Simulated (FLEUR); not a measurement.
# A series of single points on ZnCdO2

System: ZnCdO2 (P3m1, 4 atoms in the cell).
Method: Kohn-Sham DFT of a periodic cell, PBEsol, all-electron, no spin polarisation (FLEUR MaX-R8.1 (later development tree)).

The 5 runs differ only in the geometry, by an even scaling of the cell at fixed fractional positions. The structure derives from a Materials Project entry.

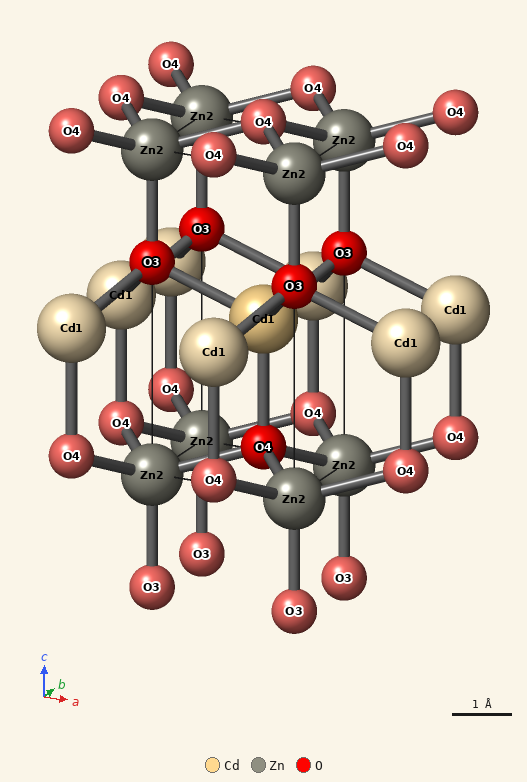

Figure 1. The structure of run 3 (ball-and-stick view of the cell of the calculation, seen slightly off an axis; neighbours outside the cell are drawn fainter; atoms are numbered from 1 in the order of the input). An atom can appear more than once, as a periodic image.

### Input of run 3
```
<?xml version="1.0" encoding="UTF-8" standalone="no"?>
<fleurInput fleurInputVersion="0.39">
   <comment>
      ZnCdO2                                                                                              
   </comment>
   <calculationSetup>
      <cutoffs Kmax="5.16" Gmax="16.0" GmaxXC="16.0" numbands="0"/>
      <scfLoop itmax="60" minDistance="0.00001" maxIterBroyd="15" imix="Anderson" alpha="0.05" precondParam="0.0" spinf="2.0" sdNocoIR="T"/>
      <coreElectrons ctail="T" frcor="F" kcrel="0" coretail_lmax="0"/>
      <xcFunctional name="PBEs" relativisticCorrections="F"/>
      <magnetism jspins="1"/>
      <soc l_soc="F" theta="0.0" phi="0.0" spav="F"/>
      <expertModes spex="0" secvar="F"/>
      <geometryOptimization l_f="F" forcealpha="1.0" forcemix="BFGS" epsdisp="0.0005" epsforce="0.0002"/>
      <ldaU l_linMix="F" mixParam="0.05" spinf="1.0"/>
   </calculationSetup>
   <cell>
      <bzIntegration valenceElectrons="52.0" mode="hist" fermiSmearingEnergy="0.00183747">
         <kPointListSelection listName="default-1"/>
         <!-- k-points included here -->
         <xi:include xmlns:xi="http://www.w3.org/2001/XInclude" href="kpts.xml"> </xi:include>
      </bzIntegration>
      <!-- symmetry operations included here -->
      <xi:include xmlns:xi="http://www.w3.org/2001/XInclude" href="sym.xml"> </xi:include>
      <bulkLattice scale="0.9932883884">
         <bravaisMatrix>
            <row-1>    6.5128114997090147     0.0000000000000000     0.0000000000000000</row-1>
            <row-2>   -3.2564057498545074     5.6402602087987557     0.0000000000000000</row-2>
            <row-3>    0.0000000000000000     0.0000000000000000    10.7813902079921426</row-3>
         </bravaisMatrix>
      </bulkLattice>
   </cell>
   <atomSpecies>
      <species name="Cadmium (Cd)" element="Cd" atomicNumber="48">
         <mtSphere radius="2.26" gridPoints="771" logIncrement="0.017"/>
         <atomicCutoffs lmax="9" lnonsphr="9"/>
         <electronConfig flipSpins="F">
            <coreConfig>(1s1/2) (2s1/2) (2p1/2) (2p3/2) (3s1/2) (3p1/2) (3p3/2) (3d3/2) (3d5/2)</coreConfig>
            <valenceConfig>(4s1/2) (4p1/2) (4p3/2) (5s1/2) (4d3/2) (4d5/2)</valenceConfig>
         </electronConfig>
         <energyParameters s="5" p="5" d="4" f="4"/>
         <lo type="SCLO" l="0" n="4" eDeriv="0"/>
         <lo type="SCLO" l="1" n="4" eDeriv="0"/>
         <lo type="SCLO" l="1" n="4" eDeriv="1"/>
         <lo type="SCLO" l="2" n="4" eDeriv="2"/>
         <lo type="SCLO" l="3" n="4" eDeriv="2"/>
      </species>
      <species name="Zinc (Zn)" element="Zn" atomicNumber="30">
         <mtSphere radius="1.9" gridPoints="649" logIncrement="0.019"/>
         <atomicCutoffs lmax="8" lnonsphr="8"/>
         <electronConfig flipSpins="F">
            <coreConfig>(1s1/2) (2s1/2) (2p1/2) (2p3/2)</coreConfig>
            <valenceConfig>(3s1/2) (3p1/2) (3p3/2) (4s1/2) (3d3/2) (3d5/2)</valenceConfig>
         </electronConfig>
         <energyParameters s="4" p="4" d="3" f="4"/>
         <lo type="SCLO" l="0" n="3" eDeriv="0"/>
         <lo type="SCLO" l="1" n="3" eDeriv="0"/>
         <lo type="SCLO" l="1" n="3" eDeriv="1"/>
         <lo type="HELO" l="2" n="4" eDeriv="0"/>
         <lo type="HELO" l="2" n="4" eDeriv="1"/>
         <lo type="SCLO" l="3" n="4" eDeriv="2"/>
      </species>
      <species name="Oxygen (O)" element="O" atomicNumber="8">
         <mtSphere radius="1.45" gridPoints="497" logIncrement="0.021"/>
         <atomicCutoffs lmax="8" lnonsphr="8"/>
         <electronConfig flipSpins="F">
            <coreConfig>(1s1/2)</coreConfig>
            <valenceConfig>(2s1/2) (2p1/2) (2p3/2)</valenceConfig>
            <stateOccupation state="(2p1/2)" spinUp="0.666667" spinDown="0.666667"/>
            <stateOccupation state="(2p3/2)" spinUp="1.333333" spinDown="1.333333"/>
         </electronConfig>
         <energyParameters s="2" p="2" d="3" f="4"/>
         <lo type="SCLO" l="0" n="2" eDeriv="2"/>
         <lo type="SCLO" l="1" n="2" eDeriv="2"/>
         <lo type="SCLO" l="2" n="3" eDeriv="2"/>
      </species>
   </atomSpecies>
   <atomGroups>
      <atomGroup species="Cadmium (Cd)">
         <relPos label="                   1">-1.000/3.000 1.000/3.000 .4904410000</relPos>
         <force calculate="T" relaxXYZ="TTT"/>
      </atomGroup>
      <atomGroup species="Zinc (Zn)">
         <relPos label="                   2">.0000000000 .0000000000 -.0030630000</relPos>
         <force calculate="T" relaxXYZ="TTT"/>
      </atomGroup>
      <atomGroup species="Oxygen (O)">
         <relPos label="                   3">.0000000000 .0000000000 -.3493680000</relPos>
         <force calculate="T" relaxXYZ="TTT"/>
      </atomGroup>
      <atomGroup species="Oxygen (O)">
         <relPos label="                   4">-1.000/3.000 1.000/3.000 .0979910000</relPos>
         <force calculate="T" relaxXYZ="TTT"/>
      </atomGroup>
   </atomGroups>
   <output dos="F" band="F" slice="F">
      <checks vchk="F" cdinf="F"/>
      <bandDOS minEnergy="-.5*Htr" maxEnergy="0.5*Htr" sigma="0.015" storeEVData="T"/>
      <vacuumDOS vacdos="F" integ="F" star="F" nstars="0" locx1="0.0" locy1="0.0" locx2="0.0" locy2="0.0" nstm="0" tworkf="0.0"/>
      <unfoldingBand unfoldBand="F" supercellX="1" supercellY="1" supercellZ="1"/>
      <plotting iplot="0" polar="F">
         <plot TwoD="T" vec1="  1.0  0.0  0.0" vec2="  0.0  1.0  0.0" vec3="  0.0  0.0  1.0" zero="  0.0  0.0  0.0" file="plot"/>
      </plotting>
      <chargeDensitySlicing numkpt="0" minEigenval="0.0" maxEigenval="0.0" nnne="0" pallst="F"/>
      <specialOutput eonly="F"/>
      <moessbauerParams electricFieldGradient="T" isomerShift="T" coreHyperfine="T" valenceHyperfine="T"/>
      <magneticCircularDichroism mcd="F" energyLo="-10.0" energyUp="0.0"/>
   </output>
  <!-- We include the file relax.xml here to enable relaxations (see documentation) -->
  <xi:include xmlns:xi="http://www.w3.org/2001/XInclude" href="relax.xml"> <xi:fallback/> </xi:include>
</fleurInput>
```

Command:
```bash
inpgen -f crystal.txt -profile fastHighL; fleur_MPI
```

Lattice vectors (Å) and fractional positions of run 3:
```
   3.423300    0.000000    0.000000
  -1.711650    2.964665    0.000000
   0.000000    0.000000    5.666974
Cd  0.666667  0.333333  0.490441
Zn  0.000000  0.000000  0.996937
O   0.000000  0.000000  0.650632
O   0.666667  0.333333  0.097991
```

Run 2 has the same physical settings and fractional positions; its lattice vectors (Å) are:
```
   3.399852    0.000000    0.000000
  -1.699926    2.944358    0.000000
   0.000000    0.000000    5.628158
```

### Results, with one run withheld

| run | volume per atom (Å³) | free energy per atom, from the lowest run given (meV) |
| --- | --- | --- |
| 1 | 13.792 | 0.00 |
| 2 | 14.085 | ? |
| 3 | 14.378 | 7.91 |
| 4 | 14.672 | 17.79 |
| 5 | 14.965 | 31.18 |

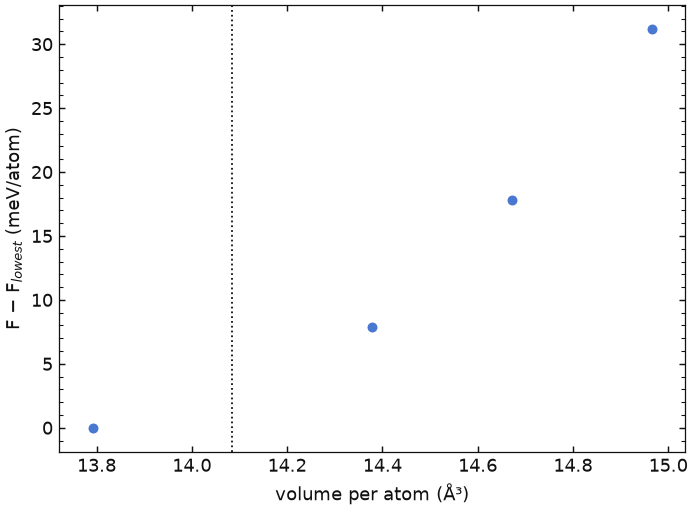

Figure 2. Free energy per atom of the runs given; the dotted line marks run 2.

What should run 2 give?

A quadratic polynomial in V^(−2/3) (the Birch–Murnaghan form), fitted to the 4 runs given, misses them by at most 0.03 meV per atom. With x = V^(−2/3) − 0.16863 Å⁻², it reads F = 9.7063 − 3884.4 x + 3.8786e+05 x² (meV per atom). At run 2 it gives 1.82 meV per atom, and the run itself gives 1.76. The fit has its minimum at 13.821 Å³ per atom, where V d²F/dV² gives 120 GPa. Cell shape and fractional positions are held, so this is the stiffness under even scaling; the relaxed bulk modulus wasn't computed.

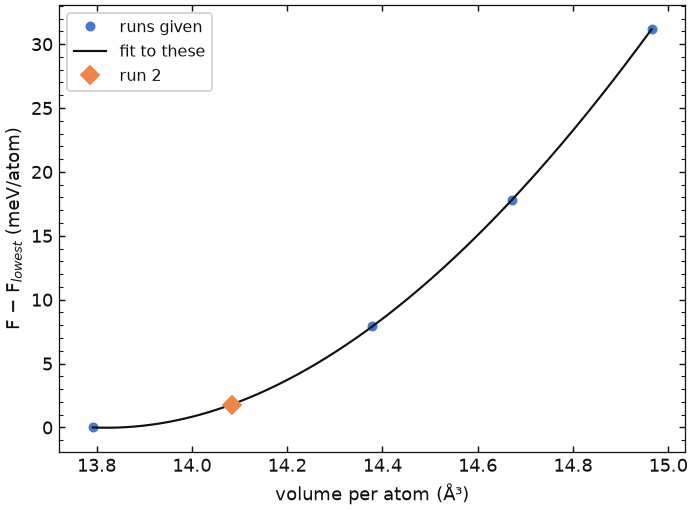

Figure 3. The fit and the withheld run.

### Output (run 2)
```
Welcome to FLEUR        (www.flapw.de)
      MaX-Release 8.1          (www.max-centre.eu)

 ========== k-point set info ==========
 Selected k-point list: default-1
 k-point list type: mesh
 9 x 9 x 5
 Number of k points: 50

 ------------Calculation Setup---------------------------
 Number of MPI-tasks      :            1
 Number of PE/node        :            1
 Number of OMP-threads    :            1
 Most efficient MPI parallelization for:
           1           2           5          10          25          50
 Additional eigenvalue parallelization possible
 Number of basis functions:         1057
 Approximate size of matrices (H+S) per k-point:         0.033 GB
 --------------------------------------------------------

 Iteration:     1   Distance:      22.12920230 me/bohr^3

 Iteration:     2   Distance:      18.39939210 me/bohr^3

 Iteration:     3   Distance:       6.70354376 me/bohr^3

 Iteration:     4   Distance:       6.28102549 me/bohr^3

 Iteration:     5   Distance:       2.10872015 me/bohr^3

 Iteration:     6   Distance:       0.57340973 me/bohr^3

 Iteration:     7   Distance:       0.48395513 me/bohr^3

 Iteration:     8   Distance:       0.29840847 me/bohr^3

 Iteration:     9   Distance:       0.06642270 me/bohr^3

 Iteration:    10   Distance:       0.02931019 me/bohr^3

 Iteration:    11   Distance:       0.01733737 me/bohr^3

 Iteration:    12   Distance:       0.01126835 me/bohr^3

 Iteration:    13   Distance:       0.00360189 me/bohr^3

 Iteration:    14   Distance:       0.00139260 me/bohr^3

 Iteration:    15   Distance:       0.00125687 me/bohr^3

 Iteration:    16   Distance:       0.00103977 me/bohr^3

 Iteration:    17   Distance:       0.00024354 me/bohr^3

 Iteration:    18   Distance:       0.00013581 me/bohr^3

 Iteration:    19   Distance:       0.00003022 me/bohr^3

 Iteration:    20   Distance:       0.00001654 me/bohr^3

 Iteration:    21   Distance:       0.00001423 me/bohr^3

 Iteration:    22   Distance:       0.00000722 me/bohr^3

 ********************************************************************
 Run finished successfully
 Stop message:
   all done
 ********************************************************************
```

Wall time of the runs with 4 atoms in the input: PBEsol equation of state (4 runs), 18 to 22 min each; PBEsol single point, 24 min. They ran on one thread of Arm Neoverse V1. The times give a sense of scale, and aren't a controlled comparison. The hosts were shared with other jobs, which can slow a run.
